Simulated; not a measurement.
## Run report: Ca2Sb, single-point calculation

- system: Ca2Sb (6 atoms in the cell)
- method: DFT, revPBE, plane waves, PAW, no spin polarisation

The structure derives from an entry of the Crystallography Open Database. Figures and captions count atoms from 1; the log counts them from 0 in places.

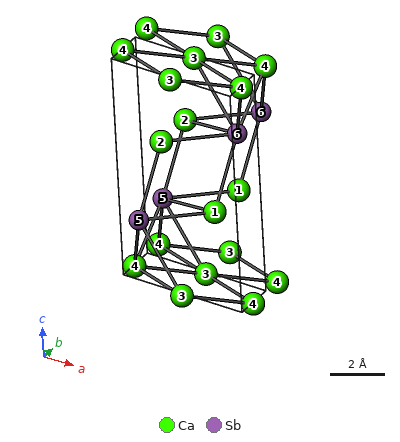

Fig. 1: The structure (ball-and-stick view of the reduced cell, repeated 1 × 2 × 1, seen slightly off an axis; atoms are numbered from 1 in the order of the input). An atom can appear more than once, as a periodic image. Near neighbours in the periodic cell (some may lie outside the picture): Ca has 5 Sb at 3.11 to 3.37 Å; Ca has 4 Ca at 3.31 Å and 4 Sb at 3.24 Å; Sb has 9 Ca at 3.11 to 3.37 Å.

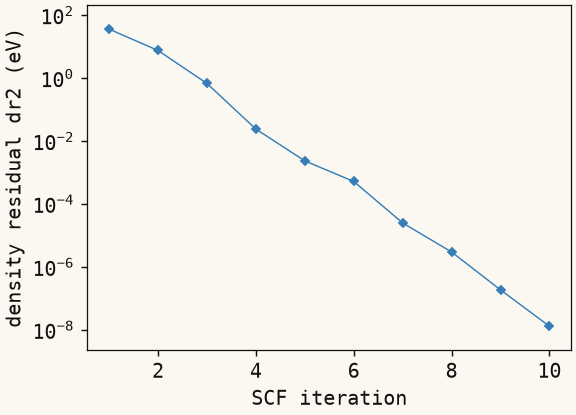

Fig. 2: Convergence of the self-consistent field: density residual dr2 against the SCF iteration. The residual falls at every step.

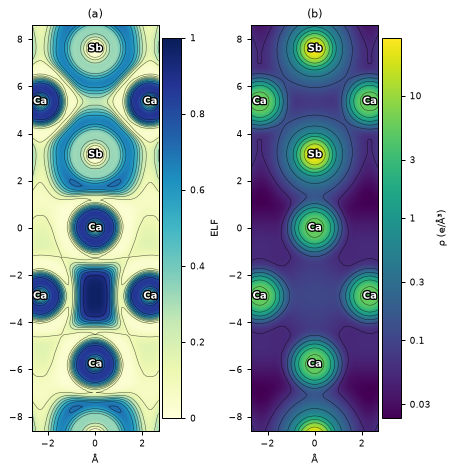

Fig. 3: (a) electron localisation function; (b) valence pseudo-density on the (100) plane of the conventional cell. Away from the nuclei the density in this plane falls to 0.02 e/Å³ at its lowest. The strong features right at Ca lie inside the PAW spheres (semicore, d or f shells) and say nothing about bonding. The fields are those of the smooth PAW valence density.

The input that produced these results follows, with the program's output.

The input
```yaml
crystal:
  lattice:
    - [-2.337240906012, 2.337240906012, 8.249499480359]
    - [2.337240906012, -2.337240906012, 8.249499480359]
    - [2.337240906012, 2.337240906012, -8.249499480359]
  atoms:
    - { symbol: Ca, position: [0.6698633771428, 0.6698633771428, 1.043548037367e-17] }
    - { symbol: Ca, position: [0.3198700562856, 0.3198700562856, -1.531596334328e-18] }
    - { symbol: Ca, position: [0.4947833366055, -0.005216663394517, 0.5] }
    - { symbol: Ca, position: [-0.005216663394517, 0.4947833366055, 0.5] }
    - { symbol: Sb, position: [0.1310646365688, 0.1310646365688, -3.051123991227e-19] }
    - { symbol: Sb, position: [0.8585352567919, 0.8585352567919, 5.519278857499e-18] }
basis:
  ecutwfc: 420
  ecutrho_ratio: 4
kpoints:
  mp_grid: { grid: [8, 8, 8] }
hamiltonian:
  xc: revpbe
  pseudopotentials: { kind: paw, source: dft }
scf:
  occupations: { method: gaussian, width: 0.05 }
output:
  forces: true
  stress: true
  write_density: true
  write_potential: true
  elf: true
  volumetric_format: npy
```

Command:
```bash
dft run input.yaml --threads 4 --pin off --max-ram 8192MiB --backend cpu --events-out ev --progress --plain --runs-dir out
```

The program's output
```
Warning: basis.ecutwfc = 420 eV is below the records' recommended 520 eV, and the density's cutoff is lower with it unless basis.ecutrho_ratio is high enough to keep the records' density cutoff: compare with a run at a higher cutoff
Warning: basis.ecutrho_ratio = 4 (ecutrho = 1680 eV) is below the records' recommended 2080 eV
basis.fft_grid_basis auto: the FFT boxes are laid along the combinations [[1, -1, 0], [0, 1, 0], [1, 0, 1]] of the cell's own vectors, 6.611, 8.887 and 4.674 Å long. The dense box has 45×60×32 points. Along the cell's own vectors, as sized, it would have 60×60×60, 2.50 times as many. Of the 8 symmetry operations that the crystal satisfies within crystal.symmetry.tolerance (time reversal apart; of a slab, those that keep its plane) the dense box along the cell's own vectors carries 8, and the one as laid loses 7 of those. basis.fft_grid_basis: typed keeps the cell's own vectors: state it where this run's energies or levels are differenced outside the engine with another run's, or held beside a run that keeps those vectors. Those combinations have planes normal to reciprocal vector 3, as the cell's own vectors have. Each planar average written beside output.write_density, output.write_potential has a row for each plane of the box: 32. The volumetric files lie along those combinations, not along the cell's own vectors: a cube or XSF file states them, and fields.json those of NumPy files.
Engine: dft, aarch64-unknown-linux-gnu
Pseudopotentials: kind: paw
Pseudopotential: Ca, paw, valence charge 10, recommended cutoff 520 eV (normal), Ca.paw
Pseudopotential: Sb, paw, valence charge 21, recommended cutoff 460 eV (normal), Sb.paw
Functional definition: revPBE
  parameter kappa = 1.245
  parameter beta = 0.06672455060314922
  exchange = pbe_x(kappa = kappa, mu = beta*pi^2/3)
  correlation = pbe_c(beta = beta)
Crystal: 6 atoms, lattice volume = 180.258 Å³
Basis set: ecut = 420 eV, 3531 PW (Γ), FFT grids on a1−a2, a2, a1+a3, exchange–correlation on 90×120×64 points (8 copies of the dense FFT grid, shifted against one another)
Bands: 50, of which v1, the nominal top of the filled ones, is band 41 counted from 1 (40 counted from 0)
Symmetry: 8 space group operations
Space group: I4mm (ITA 107), of the structure as read, at distance tolerance 5.6e-5 Å
k-points: 59 of 512 (time reversal used)
Non-local potential: Ca, projectors of the file, l = 0: 2, l = 1: 2, l = 2: 2, l = 3: 1
Non-local potential: Sb, projectors of the file, l = 0: 2, l = 1: 4, l = 2: 3, l = 3: 2
PAW form: soft (Blöchl's): semilocal exchange-correlation on the pseudo side does not see the compensation charge
PAW frozen core: Ca, regenerated for the run's functional, and the local potential with it (the file was generated under x = pbe(κ = 0.804, μ = 0.2195149727645171), c = pbe(β = 0.06672455060314922))
PAW frozen core: Sb, regenerated for the run's functional, and the local potential with it (the file was generated under x = pbe(κ = 0.804, μ = 0.2195149727645171), c = pbe(β = 0.06672455060314922))
PAW one-centre angular grid: Ca, 194 points (default); XC on 64 Gauss nodes
PAW one-centre angular grid: Sb, 590 points (default); XC on 64 Gauss nodes
Initial density: superposition of atomic densities (chi_scale 0.1, normalization cell, long waves kept (reshape's long-wave potential 0.15 eV rms))
Initial wavefunctions: pseudopotential atomic-orbital guess
Functional: x = revpbe(κ = 1.245, μ = 0.2195149727645171), c = pbe(β = 0.06672455060314922)
SCF iter   1: F=—  HF=-25820.721024 eV  |F-HF|=—  |Δ(HF+E_count)|=         —  Δρ=6.87e-2  dr2=3.59e1  ethr=3.10e-3  ⟨swp⟩=13.9  Hψ=16210  notcnv=0  defer=5
preconditioner: auto → Kerker (q_TF=auto, 2.393 Å⁻¹)  [metal: Δε(μ)=0.007 eV  Ē_g=4.200 eV  σ=0.050 eV  W_gap=0.08  n_scr=42 (ndim 8)  ℏωp=11.7 eV  f_vac=0.000  D(μ)=4.39/eV (n_scr^D=32)]
SCF iter   2: F=—  HF=-25815.919010 eV  |F-HF|=—  |Δ(HF+E_count)|=    4.80e0  Δρ=2.89e-2  dr2=7.54e0  ethr=3.10e-3  ⟨swp⟩=3.9  Hψ=6570  notcnv=0  defer=242
preconditioner: auto → Resta (q_TF=auto, 2.393 Å⁻¹)  ε∞=6.6  [insulator: Δε(μ)=0.136 eV  Ē_g=4.961 eV  σ=0.050 eV  W_gap=0.50  n_scr=42 (ndim 8)  ℏωp=11.7 eV  f_vac=0.000  D(μ)=1.08/eV (n_scr^D=2)  ε∞_Penn≈6.6]
SCF iter   3: F=—  HF=-25814.533713 eV  |F-HF|=—  |Δ(HF+E_count)|=    1.39e0  Δρ=1.01e-2  dr2=6.74e-1  ethr=3.10e-3  ⟨swp⟩=3.5  Hψ=4560  notcnv=0  defer=236
SCF iter   4: F=—  HF=-25814.412267 eV  |F-HF|=—  |Δ(HF+E_count)|=   1.21e-1  Δρ=2.70e-3  dr2=2.39e-2  ethr=8.22e-4  ⟨swp⟩=3.1  Hψ=4123  notcnv=0  defer=238
SCF iter   5: F=—  HF=-25814.412429 eV  |F-HF|=—  |Δ(HF+E_count)|=   1.62e-4  Δρ=8.57e-4  dr2=2.34e-3  ethr=2.92e-5  ⟨swp⟩=3.0  Hψ=5574  notcnv=0  defer=238
SCF iter   6: F=—  HF=-25814.412842 eV  |F-HF|=—  |Δ(HF+E_count)|=   4.13e-4  Δρ=3.49e-4  dr2=5.18e-4  ethr=2.85e-6  ⟨swp⟩=2.0  Hψ=5134  notcnv=0  defer=238
SCF iter   7: F=—  HF=-25814.412837 eV  |F-HF|=—  |Δ(HF+E_count)|=   5.18e-6  Δρ=9.25e-5  dr2=2.49e-5  ethr=6.32e-7  ⟨swp⟩=2.0  Hψ=4544  notcnv=0  defer=238
SCF iter   8: F=—  HF=-25814.412877 eV  |F-HF|=—  |Δ(HF+E_count)|=   3.97e-5  Δρ=2.49e-5  dr2=2.97e-6  ethr=3.04e-8  ⟨swp⟩=2.0  Hψ=3401  notcnv=0  defer=238
SCF iter   9: F=—  HF=-25814.412877 eV  |F-HF|=—  |Δ(HF+E_count)|=   7.16e-7  Δρ=1.04e-5  dr2=1.86e-7  ethr=3.62e-9  ⟨swp⟩=2.0  Hψ=4505  notcnv=0  defer=238
SCF iter  10: F=-25814.412877 eV  HF=-25814.412877 eV  |F-HF|=3.55e-9  |Δ(HF+E_count)|=   3.15e-8  Δρ=2.20e-6  dr2=1.30e-8  ethr=1.22e-10  ⟨swp⟩=21.7  Hψ=26087  notcnv=0
SCF 1 converged in 10 iterations: F = -25814.412877 eV  dr2 = 1.30e-8
  greatest PAW one-centre occupation: 1.000 electrons in one spin orbital (limit 2), on the Sb atom at site 5 (counted from 0), in its partial waves of l = 1
SCF converged after 10 iterations
Free energy (F): -25814.412877 eV
Harris-Foulkes:  -25814.412877 eV  (|F-HF|=3.55e-9)
Internal energy: -25814.411733 eV  (E = F + TS)
E sigma→0 (E₀):  -25814.412305 eV
Entropy (-TS):   -0.001144 eV (-0.191 meV/atom)
Fermi energy:    8.998596 eV
--- Per-component energies (eV) ---
  E_band       = -1921.111572
  E_kinetic    = 1982.798549
  E_local      = -12571.979297  (includes V_loc(G=0)·N_el)
  E_nonlocal   = 984.139920
  E_hartree    = 4952.320906
  E_xc         = -2408.465399
  E_vxc        = -1062.224396  (∫ρ·V_xc dr)
  E_paw        = -10800.864486  (= ΣΔE_a)
  E_vpaw       = -1158.481957  (= ΣTr[D̂ρ^β])
  E_aug_tail   = -0.000450  (compensation charges beyond the density's cutoff)
  E_ewald      = -7952.133990
  E_core_change = -0.227486  (= ΣΔE_core)
  E_smearing   = -0.001144  (= −TS)
  E_closure    = 0.000000  (closes the sum)
  Σ components = -25814.412877   (vs F -25814.412877, Δ=0.00e0)
--- Forces (eV/Å), atoms counted from 1 ---
  atom   1  Ca    -0.00000000    -0.00000000    -0.00357360
  atom   2  Ca     0.00000000     0.00000000    -0.00757663
  atom   3  Ca     0.00000000     0.00000000     0.00347550
  atom   4  Ca    -0.00000000     0.00000000     0.00347550
  atom   5  Sb    -0.00000000    -0.00000000     0.02344779
  atom   6  Sb     0.00000000     0.00000000    -0.01924655
  max |Σ_I F_I| component: 2.02e-6 eV/Å
--- Stress (GPa, compression-positive) ---
        3.430902       0.000000      -0.000000
        0.000000       3.430902       0.000000
       -0.000000       0.000000       3.596605
  P = ⅓ Tr σ = 3.4861 GPa (34.861 kbar)
--- Band table (eV; the first three rows and the last of 59) ---
  k-point 0: bands = ["-87.4462", "-87.4462", "-87.4450", "-87.4450", "-87.4394", "-87.4382", "-32.7122", "-32.7076", "-32.3518", "-32.2764", "-19.2544", "-19.2535", "-19.2522", "-19.2514", "-19.2508", "-19.2508", "-19.2497", "-19.2494", "-19.2494", "-19.2481", "-13.6890", "-13.6890", "-13.6761", "-13.6714", "-13.6713", "-13.6713", "-13.4827", "-13.4827", "-13.3454", "-13.2617", "-13.1550", "-13.1550", "-0.5049", "0.1355", "5.1050", "7.4731", "7.4731", "7.6332", "7.7130", "7.9784", "7.9784", "9.6481", "10.0621", "10.0747", "10.2399", "10.6288", "10.6288", "11.0854", "11.1805", "11.6669"]
  k-point 1: bands = ["-87.4462", "-87.4462", "-87.4450", "-87.4450", "-87.4394", "-87.4382", "-32.7117", "-32.7078", "-32.3462", "-32.2818", "-19.2544", "-19.2538", "-19.2525", "-19.2514", "-19.2508", "-19.2507", "-19.2496", "-19.2493", "-19.2492", "-19.2478", "-13.6949", "-13.6920", "-13.6879", "-13.6709", "-13.6640", "-13.6621", "-13.4924", "-13.4339", "-13.3393", "-13.2674", "-13.2107", "-13.1494", "-0.3808", "0.1835", "5.2885", "6.9641", "7.0264", "7.1947", "7.4701", "7.5842", "8.4162", "9.9092", "10.1531", "10.3506", "10.4522", "10.7367", "10.8704", "11.4814", "11.6324", "11.7954"]
  k-point 2: bands = ["-87.4462", "-87.4462", "-87.4450", "-87.4449", "-87.4394", "-87.4382", "-32.7106", "-32.7083", "-32.3327", "-32.2950", "-19.2543", "-19.2540", "-19.2530", "-19.2513", "-19.2508", "-19.2506", "-19.2494", "-19.2493", "-19.2481", "-19.2468", "-13.6997", "-13.6991", "-13.6963", "-13.6713", "-13.6649", "-13.6535", "-13.5186", "-13.3381", "-13.3238", "-13.3138", "-13.2812", "-13.1344", "-0.0836", "0.2699", "5.7618", "6.2189", "6.5103", "6.7277", "6.7449", "7.4362", "8.6909", "9.9765", "10.1080", "10.2438", "10.4976", "11.3214", "11.6111", "11.8138", "12.0407", "12.2474"]
  k-point 58: bands = ["-87.4462", "-87.4462", "-87.4449", "-87.4449", "-87.4394", "-87.4382", "-32.7120", "-32.7078", "-32.3518", "-32.2764", "-19.2536", "-19.2535", "-19.2522", "-19.2522", "-19.2511", "-19.2511", "-19.2496", "-19.2489", "-19.2489", "-19.2482", "-13.6932", "-13.6932", "-13.6906", "-13.6668", "-13.6668", "-13.6539", "-13.4828", "-13.4828", "-13.3484", "-13.2615", "-13.1550", "-13.1550", "-0.2410", "-0.1811", "5.6586", "6.5978", "7.5479", "7.5479", "7.8489", "7.8489", "7.9233", "9.3055", "10.2759", "10.3140", "10.7582", "10.8799", "11.0116", "11.0116", "11.4626", "11.7454"]
```

File rho_z.tsv
```
# z_ang	rho[e/angstrom^3]
# format = dft-planar-average/11
# lattice	-2.337240906	2.337240906	8.249499480
# lattice	2.337240906	-2.337240906	8.249499480
# lattice	2.337240906	2.337240906	-8.249499480
# sites	6
# site	20	0.000000000	0.000000000	11.052075163
# site	20	-0.000000000	-0.000000000	5.277535726
# site	20	-0.000000000	2.337240906	-0.086069724
# site	20	2.337240906	-0.000000000	-0.086069724
# site	51	-0.000000000	-0.000000000	2.162435303
# site	51	0.000000000	0.000000000	14.164972310
0.000000	1.138627e0
0.277720	1.096512e0
0.555441	9.789944e-1
0.833161	8.102863e-1
1.110881	6.238756e-1
1.388601	4.533712e-1
1.666322	3.222085e-1
1.944042	2.377955e-1
2.221762	1.945896e-1
2.499482	1.826902e-1
2.777203	1.939806e-1
3.054923	2.221861e-1
3.332643	2.598037e-1
3.610363	2.969536e-1
3.888084	3.246192e-1
4.165804	3.394330e-1
4.443524	3.436860e-1
4.721245	3.394330e-1
4.998965	3.246192e-1
5.276685	2.969536e-1
5.554405	2.598037e-1
5.832126	2.221861e-1
6.109846	1.939806e-1
6.387566	1.826902e-1
6.665286	1.945896e-1
6.943007	2.377955e-1
7.220727	3.222085e-1
7.498447	4.533712e-1
7.776167	6.238756e-1
8.053888	8.102863e-1
8.331608	9.789944e-1
8.609328	1.096512e0
```

File v_z.tsv
```
# z_ang	v_es[eV]	v_tot[eV]
# format = dft-planar-average/11
# xc	revpbe
# density_cutoff_ev	1680
# datasets	Ca=:simpson_from_first_knot:soft:shift=160476	Sb=:simpson_from_first_knot:soft:shift=28694
# lattice	-2.337240906	2.337240906	8.249499480
# lattice	2.337240906	-2.337240906	8.249499480
# lattice	2.337240906	2.337240906	-8.249499480
# sites	6
# site	20	0.000000000	0.000000000	11.052075163
# site	20	-0.000000000	-0.000000000	5.277535726
# site	20	-0.000000000	2.337240906	-0.086069724
# site	20	2.337240906	-0.000000000	-0.086069724
# site	51	-0.000000000	-0.000000000	2.162435303
# site	51	0.000000000	0.000000000	14.164972310
0.000000	-2.779734e0	-1.447236e1
0.277720	-2.501128e0	-1.408361e1
0.555441	-1.750319e0	-1.299928e1
0.833161	-6.787860e-1	-1.141926e1
1.110881	6.104046e-1	-9.544874e0
1.388601	2.063445e0	-7.502086e0
1.666322	3.612575e0	-5.417550e0
1.944042	5.031246e0	-3.562643e0
2.221762	6.001865e0	-2.277859e0
2.499482	6.416924e0	-1.686707e0
2.777203	6.435467e0	-1.595313e0
3.054923	6.089672e0	-1.932288e0
3.332643	5.322163e0	-2.773504e0
3.610363	4.277872e0	-3.934634e0
3.888084	3.230851e0	-5.052892e0
4.165804	2.457277e0	-5.852923e0
4.443524	2.167646e0	-6.152508e0
4.721245	2.457277e0	-5.852923e0
4.998965	3.230851e0	-5.052892e0
5.276685	4.277872e0	-3.934634e0
5.554405	5.322163e0	-2.773504e0
5.832126	6.089672e0	-1.932288e0
6.109846	6.435467e0	-1.595313e0
6.387566	6.416924e0	-1.686707e0
6.665286	6.001865e0	-2.277859e0
6.943007	5.031246e0	-3.562643e0
7.220727	3.612575e0	-5.417550e0
7.498447	2.063445e0	-7.502086e0
7.776167	6.104046e-1	-9.544874e0
8.053888	-6.787860e-1	-1.141926e1
8.331608	-1.750319e0	-1.299928e1
8.609328	-2.501128e0	-1.408361e1
```

Key numbers

```json
{"quantity": "outcome", "value": "converged"}
{"quantity": "space group (tolerance 0.01 Å)", "value": "I4/mmm (139)"}
{"quantity": "electrons treated", "value": "82"}
{"quantity": "free energy", "value": "−25814.4129 eV"}
{"quantity": "Fermi energy", "value": "8.999 eV"}
{"quantity": "pressure", "value": "3.49 GPa"}
{"quantity": "largest force (length of the vector)", "value": "0.023 eV/Å"}
{"quantity": "hardware", "value": "4 threads of Arm Neoverse V1, 24 GiB of memory available, shared host"}
{"quantity": "wall time", "value": "24 s (CPU time 94 s)"}
{"quantity": "peak memory", "value": "0.73 GiB"}
```

Notes

Settings chosen away from the usual ones: hamiltonian.xc = "revpbe", hamiltonian.pseudopotentials = {"kind": "paw", "source": "dft"}. Warnings of the run: the cutoff is below the recommended one.
